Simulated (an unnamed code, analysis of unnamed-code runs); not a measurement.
# H_i (bond centre, by Cl) (+1) in a 56-atom cell of Li2ZnCl4 (Fd-3m)

One charge state (+1) of a hydrogen interstitial in Li2ZnCl4 (Fd-3m), run in a cell of 56 host atoms with 1 H put in.

Program: the unnamed code. Level of theory: plane-wave PAW DFT, PBEsol; relaxation and single points of a defect supercell at fixed charge in a uniform background. Results are calculated unless marked as measured.

### Step 1. Set-up

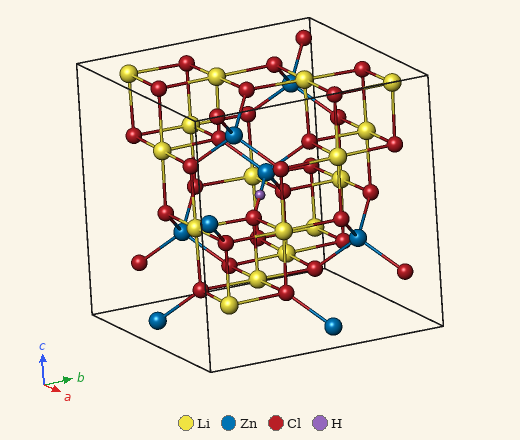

Start, viewed from a free direction; lithium yellow, zinc blue, chlorine red, hydrogen purple.

The cell holds 57 atoms: 16 Li, 8 Zn, 32 Cl and 1 H. Cell: a = 10.232 Å, b = 10.232 Å, c = 10.232 Å, α = 90.0°, β = 90.0°, γ = 90.0°. It derives from Li2ZnCl4 (space group Fd-3m). Nearest the centre at fractional (0.314, 0.686, 0.686): H57 at 0.00 Å, Zn22 at 1.14 Å, Cl26 at 1.14 Å, Cl50 at 2.86 Å, Cl54 at 2.86 Å, Cl34 at 2.86 Å, Li1 at 3.30 Å, Li6 at 3.30 Å. The cell carries charge +1.

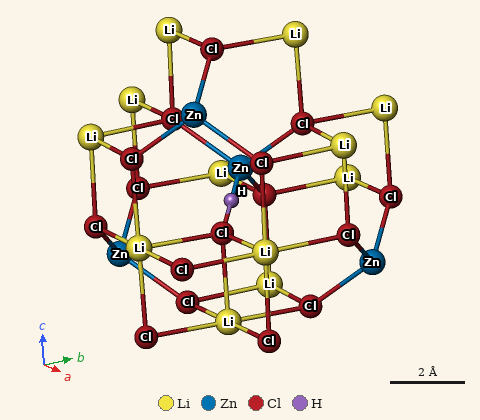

The atoms within 5 Å of the centre.

The host's dielectric constants go in as inputs: 3.24 for the electrons alone, 8.04 with the ions, from a response run on this crystal (DFPT, PBEsol) at that run's own cell.

The cell's shortest repeat is 10.2 Å.

### Step 2. Geometry, PBEsol

Each atom starts 0.05 Å or so off its site in a random direction: a symmetric start keeps its symmetry, and would miss off-centre moves and Jahn–Teller distortions. Forces are taken at the zone centre alone. The cell holds 1 electron fewer than the neutral one, with a uniform background that keeps it neutral on the whole.

The input, qp1.relax_smeared/input.yaml:

```yaml
crystal:
  lattice:
    - [10.23227833, 0.0, 0.0]
    - [0.0, 10.23227833, 0.0]
    - [0.0, 0.0, 10.23227833]
  atoms:
    - { symbol: Li, position: [0.375, 0.375, 0.625] }
    - { symbol: Li, position: [0.375, 0.875, 0.125] }
    - { symbol: Li, position: [0.875, 0.375, 0.125] }
    - { symbol: Li, position: [0.875, 0.875, 0.625] }
    - { symbol: Li, position: [0.375, 0.125, 0.875] }
    - { symbol: Li, position: [0.375, 0.625, 0.375] }
    - { symbol: Li, position: [0.875, 0.125, 0.375] }
    - { symbol: Li, position: [0.875, 0.625, 0.875] }
    - { symbol: Li, position: [0.125, 0.125, 0.625] }
    - { symbol: Li, position: [0.125, 0.625, 0.125] }
    - { symbol: Li, position: [0.625, 0.125, 0.125] }
    - { symbol: Li, position: [0.625, 0.625, 0.625] }
    - { symbol: Li, position: [0.125, 0.375, 0.875] }
    - { symbol: Li, position: [0.125, 0.875, 0.375] }
    - { symbol: Li, position: [0.625, 0.375, 0.375] }
    - { symbol: Li, position: [0.625, 0.875, 0.875] }
    - { symbol: Zn, position: [0.0, 0.0, 0.0] }
    - { symbol: Zn, position: [0.0, 0.5, 0.5] }
    - { symbol: Zn, position: [0.5, 0.0, 0.5] }
    - { symbol: Zn, position: [0.5, 0.5, 0.0] }
    - { symbol: Zn, position: [0.25, 0.25, 0.25] }
    - { symbol: Zn, position: [0.25, 0.75, 0.75] }
    - { symbol: Zn, position: [0.75, 0.25, 0.75] }
    - { symbol: Zn, position: [0.75, 0.75, 0.25] }
    - { symbol: Cl, position: [0.37837204, 0.12162796, 0.12162796] }
    - { symbol: Cl, position: [0.37837204, 0.62162796, 0.62162796] }
    - { symbol: Cl, position: [0.87837204, 0.12162796, 0.62162796] }
    - { symbol: Cl, position: [0.87837204, 0.62162796, 0.12162796] }
    - { symbol: Cl, position: [0.37162796, 0.37162796, 0.87162796] }
    - { symbol: Cl, position: [0.37162796, 0.87162796, 0.37162796] }
    - { symbol: Cl, position: [0.87162796, 0.37162796, 0.37162796] }
    - { symbol: Cl, position: [0.87162796, 0.87162796, 0.87162796] }
    - { symbol: Cl, position: [0.37837204, 0.37837204, 0.37837204] }
    - { symbol: Cl, position: [0.37837204, 0.87837204, 0.87837204] }
    - { symbol: Cl, position: [0.87837204, 0.37837204, 0.87837204] }
    - { symbol: Cl, position: [0.87837204, 0.87837204, 0.37837204] }
    - { symbol: Cl, position: [0.37162796, 0.12837204, 0.62837204] }
    - { symbol: Cl, position: [0.37162796, 0.62837204, 0.12837204] }
    - { symbol: Cl, position: [0.87162796, 0.12837204, 0.12837204] }
    - { symbol: Cl, position: [0.87162796, 0.62837204, 0.62837204] }
    - { symbol: Cl, position: [0.12837204, 0.37162796, 0.62837204] }
    - { symbol: Cl, position: [0.12837204, 0.87162796, 0.12837204] }
    - { symbol: Cl, position: [0.62837204, 0.37162796, 0.12837204] }
    - { symbol: Cl, position: [0.62837204, 0.87162796, 0.62837204] }
    - { symbol: Cl, position: [0.12837204, 0.12837204, 0.87162796] }
    - { symbol: Cl, position: [0.12837204, 0.62837204, 0.37162796] }
    - { symbol: Cl, position: [0.62837204, 0.12837204, 0.37162796] }
    - { symbol: Cl, position: [0.62837204, 0.62837204, 0.87162796] }
    - { symbol: Cl, position: [0.12162796, 0.37837204, 0.12162796] }
    - { symbol: Cl, position: [0.12162796, 0.87837204, 0.62162796] }
    - { symbol: Cl, position: [0.62162796, 0.37837204, 0.62162796] }
    - { symbol: Cl, position: [0.62162796, 0.87837204, 0.12162796] }
    - { symbol: Cl, position: [0.12162796, 0.12162796, 0.37837204] }
    - { symbol: Cl, position: [0.12162796, 0.62162796, 0.87837204] }
    - { symbol: Cl, position: [0.62162796, 0.12162796, 0.87837204] }
    - { symbol: Cl, position: [0.62162796, 0.62162796, 0.37837204] }
    - { symbol: H, position: [0.314138, 0.685862, 0.685862] }
  host:
    repeats: [1, 1, 1]
    atoms:
      - { symbol: Li, position: [0.375, 0.375, 0.625] }
      - { symbol: Li, position: [0.375, 0.875, 0.125] }
      # ... 54 more atoms of the perfect host
total_charge: 1
basis:
  ecutwfc: 420
  xc_grid: 2
hamiltonian:
  xc: pbesol
  pseudopotentials: { kind: paw, paw: { folder: soft_1 }, xc_functional: pbe }
kpoints:
  mp_grid: { grid: [1, 1, 1] }
scf:
  occupations: { method: fermi_dirac, width: 0.01 }
  max_iter: 100
output:
  forces: true
  charged_corrections:
    epsilon: 3.24
    static_epsilon: 8.04
    defect_position: [0.314138, 0.685862, 0.685862]
relax:
  f_tol: 0.01
  max_steps: 80
  random_displacement: { amplitude: 0.05, seed: 4230 }
checkpoint:
  write: "../qp1.relax_smeared.run"
  compress: false
  write_wavefunctions: true
  write_every: 100000
```

The run is started by

```sh
$ dft run input.yaml --threads 4 --pin off --max-ram 7536MiB --backend cpu --events-out ev --progress --plain --runs-dir out
```

Numbers of over 12 decimals in the logs are rounded to 6 here.

The log of the run:

```text
[... repeated set-up lines and file paths are left out, and long positions are rounded to six places ...]
Engine: dft, aarch64-unknown-linux-gnu
Pseudopotentials: kind: paw
Pseudopotential: Li, paw, valence charge 3, recommended cutoff 420 eV (normal), soft_1/Li.paw
Pseudopotential: Zn, paw, valence charge 12, recommended cutoff 420 eV (normal), soft_1/Zn.paw
Pseudopotential: Cl, paw, valence charge 7, recommended cutoff 420 eV (normal), soft_1/Cl.paw
Pseudopotential: H, paw, valence charge 1, recommended cutoff 420 eV (normal), soft_1/H.paw
Functional definition: PBEsol
  exchange = pbesol_x
  correlation = pbesol_c
Crystal: 57 atoms, lattice volume = 1071.315 Å³
Basis set: ecut = 420 eV, 20863 PW (Γ), exchange–correlation on 144×144×144 points (8 copies of the dense FFT grid, shifted against one another)
Bands: 241, of which v1, the nominal top of the filled ones, is band 184 counted from 1 (183 counted from 0)
Symmetry: 1 space group operations
k-points: 1
Non-local potential: Li, projectors of the file, l = 0: 3, l = 1: 2, l = 2: 1
Non-local potential: Zn, projectors of the file, l = 0: 2, l = 1: 2, l = 2: 3, l = 3: 1
Non-local potential: Cl, projectors of the file, l = 0: 2, l = 1: 2, l = 2: 1
Non-local potential: H, projectors of the file, l = 0: 2, l = 1: 1
PAW form: soft (Blöchl's): semilocal exchange-correlation on the pseudo side does not see the compensation charge
PAW frozen core: Zn, regenerated for the run's functional, and the local potential with it (the file was generated under x = pbe(κ = 0.804, μ = 0.219515), c = pbe(β = 0.066725))
PAW frozen core: Cl, regenerated for the run's functional, and the local potential with it (the file was generated under x = pbe(κ = 0.804, μ = 0.219515), c = pbe(β = 0.066725))
PAW one-centre angular grid: Li, 110 points (default); XC on 64 Gauss nodes
PAW one-centre angular grid: Zn, 590 points (default); XC on 64 Gauss nodes
PAW one-centre angular grid: Cl, 110 points (default); XC on 64 Gauss nodes
PAW one-centre angular grid: H, 110 points (default); XC on 64 Gauss nodes
Initial density: superposition of atomic densities (chi_scale 0.1, normalization cell, long waves kept (reshape's long-wave potential 0.15 eV rms))
Initial wavefunctions: pseudopotential atomic-orbital guess
Functional: x = pbesol(κ = 0.804, μ = 0.123457), c = pbesol(β = 0.046)
SCF iter   1: F=—  HF=-63559.934337 eV  |F-HF|=—  |Δ(HF+E_count)|=         —  Δρ=8.99e-2  dr2=5.59e1  ethr=3.10e-3  ⟨swp⟩=9.0  Hψ=1314  notcnv=0  defer=37
preconditioner: auto → Resta (q_TF=auto, 2.283 Å⁻¹)  ε∞=3.3  [insulator: Δε(μ)=2.826 eV  Ē_g=13.803 eV  σ=0.010 eV  W_gap=1.00  n_scr=202 (ndim 8)  ℏωp=20.8 eV  f_vac=0.000  D(μ)=0.00/eV (n_scr^D=0)  ε∞_Penn≈3.3]
SCF iter   2: F=—  HF=-63541.764270 eV  |F-HF|=—  |Δ(HF+E_count)|=    1.82e1  Δρ=1.51e-2  dr2=2.75e0  ethr=3.10e-3  ⟨swp⟩=5.0  Hψ=731  notcnv=0  defer=51
SCF iter   3: F=—  HF=-63539.792193 eV  |F-HF|=—  |Δ(HF+E_count)|=    1.97e0  Δρ=1.17e-2  dr2=1.58e0  ethr=7.47e-4  ⟨swp⟩=3.0  Hψ=562  notcnv=0  defer=51
SCF iter   4: F=—  HF=-63539.662781 eV  |F-HF|=—  |Δ(HF+E_count)|=   1.29e-1  Δρ=6.64e-3  dr2=2.88e-1  ethr=4.30e-4  ⟨swp⟩=4.0  Hψ=557  notcnv=0  defer=52
SCF iter   5: F=—  HF=-63539.780589 eV  |F-HF|=—  |Δ(HF+E_count)|=   1.18e-1  Δρ=3.74e-3  dr2=9.31e-2  ethr=7.83e-5  ⟨swp⟩=7.0  Hψ=618  notcnv=0  defer=48
SCF iter   6: F=—  HF=-63539.744999 eV  |F-HF|=—  |Δ(HF+E_count)|=   3.56e-2  Δρ=1.85e-3  dr2=1.96e-2  ethr=2.53e-5  ⟨swp⟩=4.0  Hψ=601  notcnv=0  defer=48
SCF iter   7: F=—  HF=-63539.739805 eV  |F-HF|=—  |Δ(HF+E_count)|=   5.19e-3  Δρ=5.11e-4  dr2=1.72e-3  ethr=5.31e-6  ⟨swp⟩=2.0  Hψ=423  notcnv=0  defer=48
SCF iter   8: F=—  HF=-63539.743294 eV  |F-HF|=—  |Δ(HF+E_count)|=   3.49e-3  Δρ=2.84e-4  dr2=4.53e-4  ethr=4.68e-7  ⟨swp⟩=3.0  Hψ=398  notcnv=0  defer=48
SCF iter   9: F=—  HF=-63539.743207 eV  |F-HF|=—  |Δ(HF+E_count)|=   8.79e-5  Δρ=7.44e-5  dr2=3.24e-5  ethr=1.23e-7  ⟨swp⟩=3.0  Hψ=283  notcnv=0  defer=48
SCF iter  10: F=—  HF=-63539.743204 eV  |F-HF|=—  |Δ(HF+E_count)|=   2.45e-6  Δρ=2.19e-5  dr2=2.74e-6  ethr=8.80e-9  ⟨swp⟩=3.0  Hψ=363  notcnv=0  defer=48
SCF iter  11: F=-63539.743204 eV  HF=-63539.743204 eV  |F-HF|=1.81e-7  |Δ(HF+E_count)|=   6.28e-7  Δρ=4.38e-6  dr2=1.96e-7  ethr=6.79e-10  ⟨swp⟩=5.0  Hψ=802  notcnv=0
SCF 1 converged in 11 iterations: F = -63539.743204 eV  dr2 = 1.96e-7
  greatest PAW one-centre occupation: 1.000 electrons in one spin orbital (limit 2), on the Li atom at site 10 (counted from 0), in its partial waves of l = 0
relax step   1: F+E_penalty+E_count = -63539.74320374 eV  Δ(F+E_penalty+E_count) = +0.000e0 eV  max|allowed force component| = 1.005e1 eV/Å  Δτ_max = 0.0000 Å  (11 SCF iters, dr2 threshold 2.50e-6 eV, accepted)
[... the SCF cycles and remarks between the steps are left out from here to the last step ...]
relax step   2: F+E_penalty+E_count = -63542.42306323 eV  Δ(F+E_penalty+E_count) = -2.680e0 eV  max|allowed force component| = 5.279e0 eV/Å  Δτ_max = 0.1972 Å  (6 SCF iters, dr2 threshold 1.00e-4 eV, accepted)
relax step   3: F+E_penalty+E_count = -63543.87491377 eV  Δ(F+E_penalty+E_count) = -1.452e0 eV  max|allowed force component| = 2.269e0 eV/Å  Δτ_max = 0.1944 Å  (6 SCF iters, dr2 threshold 1.00e-4 eV, accepted)
relax step   4: F+E_penalty+E_count = -63544.49519926 eV  Δ(F+E_penalty+E_count) = -6.203e-1 eV  max|allowed force component| = 1.058e0 eV/Å  Δτ_max = 0.1945 Å  (6 SCF iters, dr2 threshold 1.00e-4 eV, accepted)
relax step   5: F+E_penalty+E_count = -63544.81240968 eV  Δ(F+E_penalty+E_count) = -3.172e-1 eV  max|allowed force component| = 5.658e-1 eV/Å  Δτ_max = 0.1949 Å  (6 SCF iters, dr2 threshold 1.00e-4 eV, accepted)
relax step   6: F+E_penalty+E_count = -63544.97863800 eV  Δ(F+E_penalty+E_count) = -1.662e-1 eV  max|allowed force component| = 3.227e-1 eV/Å  Δτ_max = 0.1949 Å  (6 SCF iters, dr2 threshold 6.96e-5 eV, accepted)
relax step   7: F+E_penalty+E_count = -63545.07229351 eV  Δ(F+E_penalty+E_count) = -9.366e-2 eV  max|allowed force component| = 1.931e-1 eV/Å  Δτ_max = 0.1984 Å  (6 SCF iters, dr2 threshold 2.98e-5 eV, accepted)
relax step   8: F+E_penalty+E_count = -63545.13154682 eV  Δ(F+E_penalty+E_count) = -5.925e-2 eV  max|allowed force component| = 1.116e-1 eV/Å  Δτ_max = 0.1945 Å  (6 SCF iters, dr2 threshold 1.21e-5 eV, accepted)
relax step   9: F+E_penalty+E_count = -63545.16867323 eV  Δ(F+E_penalty+E_count) = -3.713e-2 eV  max|allowed force component| = 9.846e-2 eV/Å  Δτ_max = 0.2000 Å  (7 SCF iters, dr2 threshold 4.16e-6 eV, accepted)
relax step  10: F+E_penalty+E_count = -63545.20034107 eV  Δ(F+E_penalty+E_count) = -3.167e-2 eV  max|allowed force component| = 4.814e-1 eV/Å  Δτ_max = 0.1964 Å  (7 SCF iters, dr2 threshold 3.24e-6 eV, accepted)
relax step  11: F+E_penalty+E_count = -63545.24242290 eV  Δ(F+E_penalty+E_count) = -4.208e-2 eV  max|allowed force component| = 4.289e-1 eV/Å  Δτ_max = 0.1956 Å  (5 SCF iters, dr2 threshold 1.00e-4 eV, accepted)
relax step  12: F+E_penalty+E_count = -63545.28573334 eV  Δ(F+E_penalty+E_count) = -4.331e-2 eV  max|allowed force component| = 3.705e-1 eV/Å  Δτ_max = 0.1953 Å  (5 SCF iters, dr2 threshold 1.00e-4 eV, accepted)
relax step  13: F+E_penalty+E_count = -63545.32348527 eV  Δ(F+E_penalty+E_count) = -3.775e-2 eV  max|allowed force component| = 2.047e-1 eV/Å  Δτ_max = 0.2000 Å  (6 SCF iters, dr2 threshold 1.00e-4 eV, accepted)
relax step  14: F+E_penalty+E_count = -63545.31500820 eV  Δ(F+E_penalty+E_count) = +8.477e-3 eV  max|allowed force component| = 1.999e-1 eV/Å  Δτ_max = 0.1147 Å  (6 SCF iters, dr2 threshold 1.28e-5 eV, rejected (line search))
relax step  15: F+E_penalty+E_count = -63545.33978637 eV  Δ(F+E_penalty+E_count) = -1.630e-2 eV  max|allowed force component| = 3.893e-2 eV/Å  Δτ_max = 0.0550 Å  (9 SCF iters, accepted)
relax step  16: F+E_penalty+E_count = -63545.34316277 eV  Δ(F+E_penalty+E_count) = -3.376e-3 eV  max|allowed force component| = 3.305e-2 eV/Å  Δτ_max = 0.0522 Å  (8 SCF iters, accepted)
relax step  17: F+E_penalty+E_count = -63545.34271456 eV  Δ(F+E_penalty+E_count) = +4.482e-4 eV  max|allowed force component| = 7.371e-2 eV/Å  Δτ_max = 0.0479 Å  (7 SCF iters, rejected (line search))
relax step  18: F+E_penalty+E_count = -63545.34437449 eV  Δ(F+E_penalty+E_count) = -1.212e-3 eV  max|allowed force component| = 2.267e-2 eV/Å  Δτ_max = 0.0240 Å  (7 SCF iters, accepted)
relax step  19: F+E_penalty+E_count = -63545.34501508 eV  Δ(F+E_penalty+E_count) = -6.406e-4 eV  max|allowed force component| = 1.980e-2 eV/Å  Δτ_max = 0.0353 Å  (6 SCF iters, dr2 threshold 2.42e-7 eV, accepted)
relax step  20: F+E_penalty+E_count = -63545.34525947 eV  Δ(F+E_penalty+E_count) = -2.444e-4 eV  max|allowed force component| = 1.754e-2 eV/Å  Δτ_max = 0.0133 Å  (6 SCF iters, dr2 threshold 1.85e-7 eV, accepted)
relax step  21: F+E_penalty+E_count = -63545.34542412 eV  Δ(F+E_penalty+E_count) = -1.647e-4 eV  max|allowed force component| = 6.599e-3 eV/Å  Δτ_max = 0.0205 Å  (6 SCF iters, dr2 threshold 2.35e-7 eV, accepted)
relax step  22: F+E_penalty+E_count = -63545.34542413 eV  Δ(F+E_penalty+E_count) = -5.355e-9 eV  max|allowed force component| = 6.605e-3 eV/Å  Δτ_max = 0.0000 Å  (3 SCF iters, accepted)
relax step  23: F+E_penalty+E_count = -63545.34553254 eV  Δ(F+E_penalty+E_count) = -1.084e-4 eV  max|allowed force component| = 8.449e-3 eV/Å  Δτ_max = 0.0280 Å  (7 SCF iters, accepted)
SCF iter   1: F=—  HF=-63545.344213 eV  |F-HF|=—  |Δ(HF+E_count)|=         —  Δρ=1.99e-4  dr2=2.85e-4  ethr=8.20e-7  ⟨swp⟩=5.0  Hψ=594  notcnv=0  defer=48
SCF iter   2: F=—  HF=-63545.344206 eV  |F-HF|=—  |Δ(HF+E_count)|=   7.27e-6  Δρ=1.06e-4  dr2=8.19e-5  ethr=7.75e-8  ⟨swp⟩=2.0  Hψ=370  notcnv=0  defer=48
SCF iter   3: F=—  HF=-63545.345568 eV  |F-HF|=—  |Δ(HF+E_count)|=   1.36e-3  Δρ=1.27e-5  dr2=2.07e-6  ethr=2.23e-8  ⟨swp⟩=2.0  Hψ=377  notcnv=0  defer=48
SCF iter   4: F=—  HF=-63545.345569 eV  |F-HF|=—  |Δ(HF+E_count)|=   5.79e-7  Δρ=8.45e-6  dr2=5.63e-7  ethr=5.63e-10  ⟨swp⟩=2.0  Hψ=377  notcnv=0  defer=48
SCF iter   5: F=—  HF=-63545.345569 eV  |F-HF|=—  |Δ(HF+E_count)|=   1.17e-7  Δρ=4.37e-6  dr2=1.33e-7  ethr=1.53e-10  ⟨swp⟩=2.0  Hψ=377  notcnv=0  defer=48
SCF iter   6: F=-63545.345569 eV  HF=-63545.345569 eV  |F-HF|=1.22e-8  |Δ(HF+E_count)|=   3.17e-8  Δρ=1.06e-6  dr2=1.30e-8  ethr=2.72e-11  ⟨swp⟩=4.0  Hψ=749  notcnv=0
SCF 24 converged in 6 iterations: F = -63545.345569 eV  dr2 = 1.30e-8
relax step  24: F+E_penalty+E_count = -63545.34556859 eV  Δ(F+E_penalty+E_count) = -3.606e-5 eV  max|allowed force component| = 6.390e-3 eV/Å  Δτ_max = 0.0117 Å  (6 SCF iters, accepted)
NSCF: frozen V_eff on 1 k-points
the band table was solved once a step of the walk had ended and its energy, with any forces and stress, was formed, with the checks that follow a solve (1249 applications of the Hamiltonian). They found nothing against the state; [...]
SCF converged after 6 iterations
Free energy (F): -63545.345569 eV
Harris-Foulkes:  -63545.345569 eV  (|F-HF|=1.22e-8)
Internal energy: -63545.345569 eV  (E = F + TS)
E sigma→0 (E₀):  -63545.345569 eV
Fermi energy:    4.287716 eV
--- Per-component energies (eV) ---
  E_band       = -2113.600694
  E_kinetic    = 6333.494118
  E_local      = -28367.569421  (includes V_loc(G=0)·N_el)
  E_nonlocal   = 7293.313070
  E_hartree    = 10342.795165
  E_xc         = -4169.672694
  E_vxc        = -4310.740448  (∫ρ·V_xc dr)
  E_paw        = -35791.167338  (= ΣΔE_a)
  E_vpaw       = -3747.694525  (= ΣTr[D̂ρ^β])
  E_aug_tail   = 0.004774  (compensation charges beyond the density's cutoff)
  E_ewald      = -19195.431920
  E_core_change = 8.888677  (= ΣΔE_core)
  E_smearing   = -0.000000  (= −TS)
  E_closure    = 0.000000  (closes the sum)
  E_deformation_potential = 10.789883  (in the stress; not in F)
  Σ components = -63545.345569   (vs F -63545.345569, Δ=0.00e0)
--- Forces (eV/Å), atoms counted from 1 ---
  atom   1  Li    -0.00020779    -0.00059375    -0.00069960
  atom   2  Li    -0.00045686     0.00022817     0.00012082
  [... 3 atoms left out ...]
  atom   6  Li    -0.00034244    -0.00044372    -0.00005144
  [... 5 atoms left out ...]
  atom  12  Li    -0.00044275    -0.00007767     0.00013417
  [... 9 atoms left out ...]
  atom  22  Zn     0.00004690     0.00251564     0.00430991
  [... 3 atoms left out ...]
  atom  26  Cl     0.00014320     0.00638986     0.00408855
  [... 7 atoms left out ...]
  atom  34  Cl    -0.00098022     0.00035004    -0.00073811
  [... 11 atoms left out ...]
  atom  46  Cl     0.00006106     0.00031838     0.00012010
  [... 3 atoms left out ...]
  atom  50  Cl    -0.00001571    -0.00064091    -0.00233569
  [... 3 atoms left out ...]
  atom  54  Cl     0.00023889     0.00042921    -0.00222063
  [... 2 atoms left out ...]
  atom  57  H     -0.00142077    -0.00560803    -0.00626250
  max |Σ_I F_I| component: 6.19e-5 eV/Å
--- Charged-cell corrections in eV (Makov–Payne, q = +1.000 e, ε = 8.040) ---
  F (periodic)     = -63545.345569  (uncorrected; the corrections below are reported, never added to it)
  E_corr1          = +0.248312  (monopole, q²α_M/2εL)
  F Makov-Payne    = -63545.097256  (F + E_corr1; no measured alignment; for a localised charge, not one spread in a band: unchecked)
  no potential alignment in this run, which stands beside a crystal: run the host's input off dft write-host-input, and read the two finished runs by dft place-levels (neither reads a slab, a wire or a sheet, whose cell leaves a vacuum)
--- Band table (eV) ---
  k-point 0: bands = ["-40.9845", "-40.6652", "-40.6646", "-40.6560", [... 233 left out ...] "11.9462", "11.9734", "12.0013", "12.0149"]
--- Relaxed structure (24 steps of the walk, 22 accepted, 0 SCFs on fresh bases) ---
  F+E_penalty+E_count = -63545.34556859 eV   max|allowed force component| = 6.390e-3 eV/Å
  atoms:
    - { symbol: Li, position: [0.379817, 0.355447, 0.624868] }
    - { symbol: Li, position: [0.379546, 0.874703, 0.127971] }
    [... 3 atoms left out ...]
    - { symbol: Li, position: [0.379840, 0.624760, 0.355335] }
    [... 5 atoms left out ...]
    - { symbol: Li, position: [0.637963, 0.619172, 0.619165] }
    [... 9 atoms left out ...]
    - { symbol: Zn, position: [0.135260, 0.813684, 0.813776] }
    [... 3 atoms left out ...]
    - { symbol: Cl, position: [0.382127, 0.629964, 0.630145] }
    [... 7 atoms left out ...]
    - { symbol: Cl, position: [0.351223, 0.861140, 0.861281] }
    [... 11 atoms left out ...]
    - { symbol: Cl, position: [0.132429, 0.627456, 0.370990] }
    [... 3 atoms left out ...]
    - { symbol: Cl, position: [0.113572, 0.884726, 0.608723] }
    [... 3 atoms left out ...]
    - { symbol: Cl, position: [0.113544, 0.608613, 0.884813] }
    [... 2 atoms left out ...]
    - { symbol: H, position: [0.381926, 0.723349, 0.723686] }
```

Wall time 3.8 min (4 threads of Arm Neoverse N1, shared host); peak memory 1.1 GiB.

(Continued in part 2 of 3.)

[Logs are printed without paths, hosts, clocks, repeated set-up lines and the standing remarks that a program may print on its own settings, such as how far it seeks lower states.]

[Hosts, paths, dates, database ids (printed as entryN), source tags and the programs' standing remarks are cut or masked in the printed files.]

[A defect's name tells the site on which it was built; relaxed atoms can leave that site.]

[For some hosts the program warned that the k-mesh of the response run may be too coarse for force constants and the static dielectric constant; such warnings are not shown here.]
